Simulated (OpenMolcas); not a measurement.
Multiconfigurational calculation for Co³⁺

- system: Co³⁺, among 4 point charges of −2 e at 2.23 Å, tetrahedron (Td), whose field is part of the energies.
- method: state-averaged SS-CASPT2, IPEA shift 0.25, imaginary shift 0.1 hartree, closed shells 3s 3p correlated, active space 6 electrons in the shell 3d, basis ANO-RCC-VDZP, DKH2 scalar Hamiltonian, spin-orbit coupling by RASSI with atomic mean-field integrals (OpenMolcas)

Input:
```
&GATEWAY
Coord
1

Co 0.0 0.0 0.0
Basis=ANO-RCC-VDZP
Group=NoSym
NoMove
AngMom=0.0 0.0 0.0
AMFI
XField
4 Angstrom 0
1.287491 1.287491 1.287491 -2.000000
1.287491 -1.287491 -1.287491 -2.000000
-1.287491 1.287491 -1.287491 -2.000000
-1.287491 -1.287491 1.287491 -2.000000
&SEWARD
&RASSCF
FileOrb=start.orb
Symmetry=1
Spin=5
nActEl=6 0 0
Inactive=9
Ras2=5
CIRoot=5 5 1
SDav=5
CIMx=300
Iter=120 100
PrWF=0.3
OrbListing=Nothing
MaxOrb=0
>>> COPY $Project.JobIph JOB001
&RASSCF
FileOrb=start.orb
Symmetry=1
Spin=3
nActEl=6 0 0
Inactive=9
Ras2=5
CIRoot=45 45 1
SDav=45
CIMx=300
Iter=120 100
PrWF=0.3
OrbListing=Nothing
MaxOrb=0
>>> COPY $Project.JobIph JOB002
&RASSCF
FileOrb=start.orb
Symmetry=1
Spin=1
nActEl=6 0 0
Inactive=9
Ras2=5
CIRoot=50 50 1
SDav=50
CIMx=300
Iter=120 100
PrWF=0.3
OrbListing=Nothing
MaxOrb=0
>>> COPY $Project.JobIph JOB003
&RASSI
NrOfJobIphs=3 5 45 50
1 2 3 4 5
1 2 3 4 5 6 7 8 9 10 11 12 13 14 15 16 17 18 19 20 21 22 23 24 25 26 27
28 29 30 31 32 33 34 35 36 37 38 39 40 41 42 43 44 45
1 2 3 4 5 6 7 8 9 10 11 12 13 14 15 16 17 18 19 20 21 22 23 24 25 26 27
28 29 30 31 32 33 34 35 36 37 38 39 40 41 42 43 44 45 46 47 48 49 50
IphNames
JOB001
JOB002
JOB003
EJob
SpinOrbit
DIPRint=1.0
SOCoupling=1000.0
Subsets=2
Property=9
'ANGMOM' 1 'ANGMOM' 2 'ANGMOM' 3 'MLTPL  1' 1 'MLTPL  1' 2 'MLTPL  1' 3
'AMFI' 1 'AMFI' 2 'AMFI' 3
SOProperty=3
'ANGMOM' 1 'ANGMOM' 2 'ANGMOM' 3
>>> COPY JOB001 $Project.JobIph
&CASPT2
Multistate=5 1 2 3 4 5
NoMult
Frozen=5
IPEA=0.25
Imaginary=0.1
MaxIter=60
WThr=0.0 0.3 0.05
PrWF=0.5
NoMix
>>> COPY JOB002 $Project.JobIph
&CASPT2
Multistate=45 1 2 3 4 5 6 7 8 9 10 11 12 13 14 15 16 17 18 19 20 21 22
23 24 25 26 27 28 29 30 31 32 33 34 35 36 37 38 39 40 41 42 43 44 45
NoMult
Frozen=5
IPEA=0.25
Imaginary=0.1
MaxIter=60
WThr=0.0 0.3 0.05
PrWF=0.5
NoMix
>>> COPY JOB003 $Project.JobIph
&CASPT2
Multistate=50 1 2 3 4 5 6 7 8 9 10 11 12 13 14 15 16 17 18 19 20 21 22
23 24 25 26 27 28 29 30 31 32 33 34 35 36 37 38 39 40 41 42 43 44 45 46
47 48 49 50
NoMult
Frozen=5
IPEA=0.25
Imaginary=0.1
MaxIter=60
WThr=0.0 0.3 0.05
PrWF=0.5
NoMix
```

The file start.orb holds starting orbitals from an earlier step. A driver script formed the levels outside the program, from RASSI's spin-orbit matrix and the CASPT2 energies (for multi-state variants, the effective Hamiltonian), averaged over the components of each term or state. The log and the time are those of the CASPT2 step.

Hardware: 1 thread of Arm Neoverse V1, 24 GiB of memory available, shared host.

Command:
```bash
OMP_NUM_THREADS=1 MOLCAS_MEM=1689 MOLCAS_PROJECT=a pymolcas a.inp > a.log  # once for each step of the input, in one work folder
```

Output (extracts):
```
--- CASPT2 ---
Orbital specifications:
      -----------------------

      Symmetry species                           1
                                                 a
      Frozen orbitals                            5
      Inactive orbitals                          4
      Active orbitals                            5
      Secondary orbitals                        20
      Deleted orbitals                           0
      Number of basis functions                 34
Type of calculation                        SS-CASPT2
      Fock operator                              state-specific
      IPEA shift                                 0.25
      Real shift                                 0.00
      Imaginary shift                            0.10
      The input orbitals will be transformed to quasi-canonical
Reference energy:       -1395.5440783685
      E2 (Non-variational):      -0.3079441146
      Shift correction:          -0.0000803947
      E2 (Variational):          -0.3080245093
      Total energy:           -1395.8521028778
      Residual norm:              0.0000002300
      Reference weight:           0.95724
      Contributions to the CASPT2 correlation energy
      Active & Virtual Only:         -0.0929315375
      One Inactive Excited:          -0.1492352632
      Two Inactive Excited:          -0.0657773139
Reference energy:       -1395.5440783685
      E2 (Non-variational):      -0.3079465450
      Shift correction:          -0.0000803687
      E2 (Variational):          -0.3080269137
      Total energy:           -1395.8521052821
      Residual norm:              0.0000002255
      Reference weight:           0.95724
      Contributions to the CASPT2 correlation energy
      Active & Virtual Only:         -0.0929323113
      One Inactive Excited:          -0.1492367621
      Two Inactive Excited:          -0.0657774716
::    CASPT2 Root  1     Total energy:  -1395.85210288
::    CASPT2 Root  2     Total energy:  -1395.85210528
::    CASPT2 Root  3     Total energy:  -1395.84739424
::    CASPT2 Root  4     Total energy:  -1395.84788870
::    CASPT2 Root  5     Total energy:  -1395.84789490
--- CASPT2 ---
Orbital specifications:
      -----------------------

      Symmetry species                           1
                                                 a
      Frozen orbitals                            5
      Inactive orbitals                          4
      Active orbitals                            5
      Secondary orbitals                        20
      Deleted orbitals                           0
      Number of basis functions                 34
Type of calculation                        SS-CASPT2
      Fock operator                              state-specific
      IPEA shift                                 0.25
      Real shift                                 0.00
      Imaginary shift                            0.10
      The input orbitals will be transformed to quasi-canonical
Reference energy:       -1395.4277631838
      E2 (Non-variational):      -0.3122000279
      Shift correction:          -0.0000801391
      E2 (Variational):          -0.3122801671
      Total energy:           -1395.7400433509
      Residual norm:              0.0000006837
      Reference weight:           0.95671
      Contributions to the CASPT2 correlation energy
      Active & Virtual Only:         -0.0920476116
      One Inactive Excited:          -0.1599162646
      Two Inactive Excited:          -0.0602361518
Reference energy:       -1395.4277631838
      E2 (Non-variational):      -0.3122270607
      Shift correction:          -0.0000800659
      E2 (Variational):          -0.3123071266
      Total energy:           -1395.7400703104
      Residual norm:              0.0000006799
      Reference weight:           0.95671
      Contributions to the CASPT2 correlation energy
      Active & Virtual Only:         -0.0920504370
      One Inactive Excited:          -0.1599291708
      Two Inactive Excited:          -0.0602474529
::    CASPT2 Root  1     Total energy:  -1395.74004335
::    CASPT2 Root  2     Total energy:  -1395.74007031
::    CASPT2 Root  3     Total energy:  -1395.74004192
::    CASPT2 Root  4     Total energy:  -1395.73987481
::    CASPT2 Root  5     Total energy:  -1395.74001531
::    CASPT2 Root  6     Total energy:  -1395.73754269
::    CASPT2 Root  7     Total energy:  -1395.73767533
::    CASPT2 Root  8     Total energy:  -1395.73767499
::    CASPT2 Root  9     Total energy:  -1395.73699962
::    CASPT2 Root 10     Total energy:  -1395.73707789
::    CASPT2 Root 11     Total energy:  -1395.73701389
::    CASPT2 Root 12     Total energy:  -1395.74278142
::    CASPT2 Root 13     Total energy:  -1395.74271391
::    CASPT2 Root 14     Total energy:  -1395.74269376
::    CASPT2 Root 15     Total energy:  -1395.73306267
::    CASPT2 Root 16     Total energy:  -1395.73174107
::    CASPT2 Root 17     Total energy:  -1395.73178061
::    CASPT2 Root 18     Total energy:  -1395.73172408
::    CASPT2 Root 19     Total energy:  -1395.72855015
::    CASPT2 Root 20     Total energy:  -1395.72869318
::    CASPT2 Root 21     Total energy:  -1395.72829724
::    CASPT2 Root 22     Total energy:  -1395.71510526
::    CASPT2 Root 23     Total energy:  -1395.71402262
::    CASPT2 Root 24     Total energy:  -1395.71401945
::    CASPT2 Root 25     Total energy:  -1395.71408273
::    CASPT2 Root 26     Total energy:  -1395.71278423
::    CASPT2 Root 27     Total energy:  -1395.71274853
::    CASPT2 Root 28     Total energy:  -1395.70992555
::    CASPT2 Root 29     Total energy:  -1395.70984683
::    CASPT2 Root 30     Total energy:  -1395.70990860
--- CASPT2 ---
Orbital specifications:
      -----------------------

      Symmetry species                           1
                                                 a
      Frozen orbitals                            5
      Inactive orbitals                          4
      Active orbitals                            5
      Secondary orbitals                        20
      Deleted orbitals                           0
      Number of basis functions                 34
Type of calculation                        SS-CASPT2
      Fock operator                              state-specific
      IPEA shift                                 0.25
      Real shift                                 0.00
      Imaginary shift                            0.10
      The input orbitals will be transformed to quasi-canonical
Reference energy:       -1395.3701840568
      E2 (Non-variational):      -0.3133280430
      Shift correction:          -0.0000812647
      E2 (Variational):          -0.3134093078
      Total energy:           -1395.6835933645
      Residual norm:              0.0000004807
      Reference weight:           0.95645
      Contributions to the CASPT2 correlation energy
      Active & Virtual Only:         -0.0915845859
      One Inactive Excited:          -0.1644421262
      Two Inactive Excited:          -0.0573013309
Reference energy:       -1395.3701840568
      E2 (Non-variational):      -0.3133148569
      Shift correction:          -0.0000812751
      E2 (Variational):          -0.3133961320
      Total energy:           -1395.6835801888
      Residual norm:              0.0000004807
      Reference weight:           0.95645
      Contributions to the CASPT2 correlation energy
      Active & Virtual Only:         -0.0915830384
      One Inactive Excited:          -0.1644319297
      Two Inactive Excited:          -0.0572998888
::    CASPT2 Root  1     Total energy:  -1395.68359336
::    CASPT2 Root  2     Total energy:  -1395.68358019
::    CASPT2 Root  3     Total energy:  -1395.68390301
::    CASPT2 Root  4     Total energy:  -1395.68389717
::    CASPT2 Root  5     Total energy:  -1395.68390736
::    CASPT2 Root  6     Total energy:  -1395.68385940
::    CASPT2 Root  7     Total energy:  -1395.68076717
::    CASPT2 Root  8     Total energy:  -1395.68079809
::    CASPT2 Root  9     Total energy:  -1395.68078789
::    CASPT2 Root 10     Total energy:  -1395.68114649
::    CASPT2 Root 11     Total energy:  -1395.68152584
::    CASPT2 Root 12     Total energy:  -1395.68114390
::    CASPT2 Root 13     Total energy:  -1395.68183768
::    CASPT2 Root 14     Total energy:  -1395.68235540
::    CASPT2 Root 15     Total energy:  -1395.68240600
::    CASPT2 Root 16     Total energy:  -1395.68237752
::    CASPT2 Root 17     Total energy:  -1395.67667827
::    CASPT2 Root 18     Total energy:  -1395.67655297
::    CASPT2 Root 19     Total energy:  -1395.67391642
::    CASPT2 Root 20     Total energy:  -1395.67398097
::    CASPT2 Root 21     Total energy:  -1395.67394270
::    CASPT2 Root 22     Total energy:  -1395.67025310
::    CASPT2 Root 23     Total energy:  -1395.65788230
::    CASPT2 Root 24     Total energy:  -1395.65474701
::    CASPT2 Root 25     Total energy:  -1395.65473914
::    CASPT2 Root 26     Total energy:  -1395.65004133
::    CASPT2 Root 27     Total energy:  -1395.65006751
::    CASPT2 Root 28     Total energy:  -1395.65005065
::    CASPT2 Root 29     Total energy:  -1395.61193038
::    CASPT2 Root 30     Total energy:  -1395.61192963
```

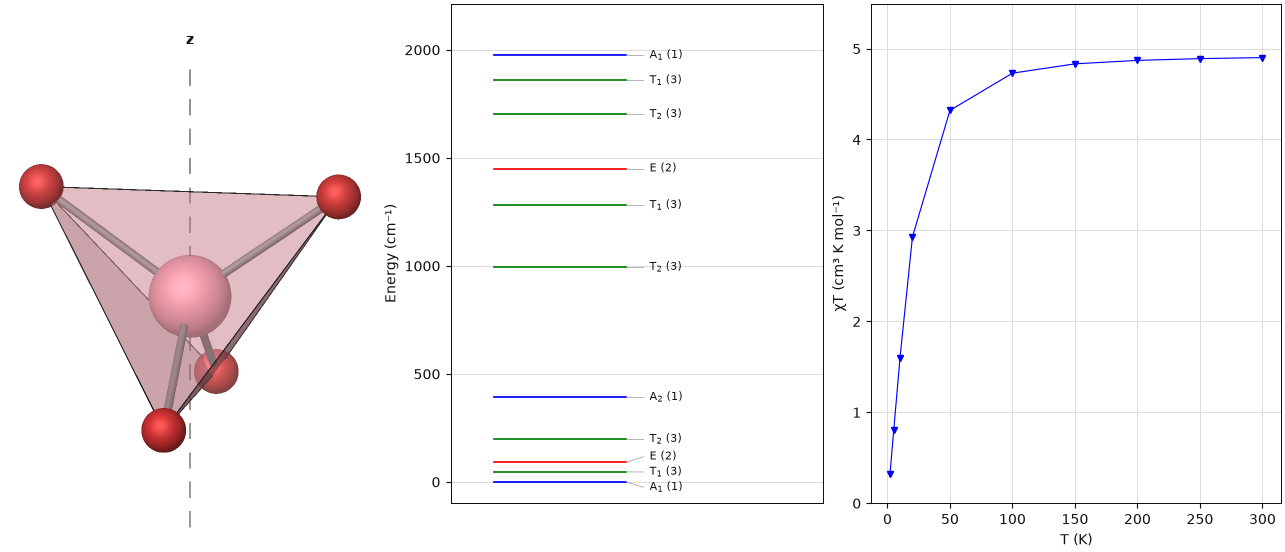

*Co³⁺ (3d⁶) among 4 point charges of −2 e at 2.23 Å, arranged as: tetrahedron (Td), with its levels and susceptibility. Labels give the representation in O, Td, D4 or D3 as the site allows (double group for half-integer spin) where it could be assigned and, in brackets, the degeneracy; spin-free states, where drawn, share the zero of the spin-orbit levels. Powder susceptibility by Van Vleck's formula.*

The ground level is A₁, non-degenerate, 100 % from states of spin multiplicity 5. The next level lies at 46 cm⁻¹ (T₁). χT is 0.320 cm³ K mol⁻¹ at 2 K and 4.90 at 300 K, an effective moment of 6.26 μB.

Summary:

- outcome: converged; degenerate states are split by up to 359 cm⁻¹
- energy of the lowest spin-free term: −1395.85210 hartree
- energy of the lowest spin-orbit level: −1395.85403 hartree
- CASPT2 correlation energy: −0.3080 hartree
- largest spread among components of a term: 359.3 cm⁻¹
- lowest reference weight: 0.947
- wall time: 8.9 s
- peak memory: 0.35 GiB

Remarks:

The components of ³T2, which symmetry makes degenerate, are split by 359 cm⁻¹ in CASPT2, and those of 7 more by over 50 cm⁻¹. This is an artefact; the levels of such states rest on averages and are uncertain by about as much. Limits: point charges lack covalency, field too small at true ligand charges.
